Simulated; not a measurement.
# ZnSe: ε₂ with and without spin–orbit coupling

Stilleite (ZnSe), cubic, space group F4̄3m (No. 216); a = 5.668 Å. Both runs use PBE on 8 × 8 × 8 k-points, for independent particles; one adds spin–orbit coupling. The plot shows ε₂.

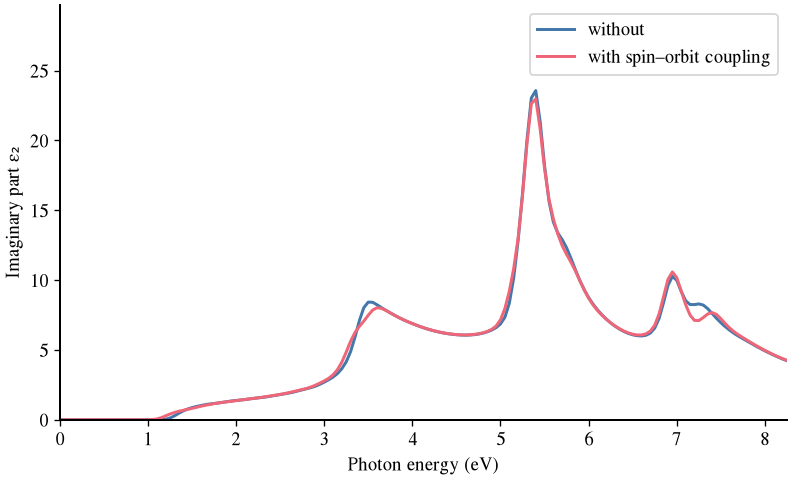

| run | smallest vertical gap (eV) | ε∞ | one peak of ε₂ (eV) |
| --- | --- | --- | --- |
| without | 1.29 | 7.65 | 5.4 |
| with spin–orbit coupling | 1.16 | 7.68 | 5.4 |

The coupling changes the smallest vertical gap by −0.13 eV. In the range drawn the two curves lie at most 5 % of the tallest peak apart. Small bumps can be left over from the k-mesh. The attraction between electron and hole is left out; it would move strength to lower energies. Local fields are left out. PBE as a rule gives too small a gap.

Unless a measurement is named, the values are calculated.

Wall times of the underlying runs (SCF and optical response, ZnSe, 2 atoms, k-mesh 7×7×7, cutoff 420 eV, dense mesh 8×8×8), all on 4 threads of Arm Neoverse V1, shared host:

| level | wall time |
| --- | --- |
| PBE | 7.8 s |
| PBE, spin-orbit | 51 s |
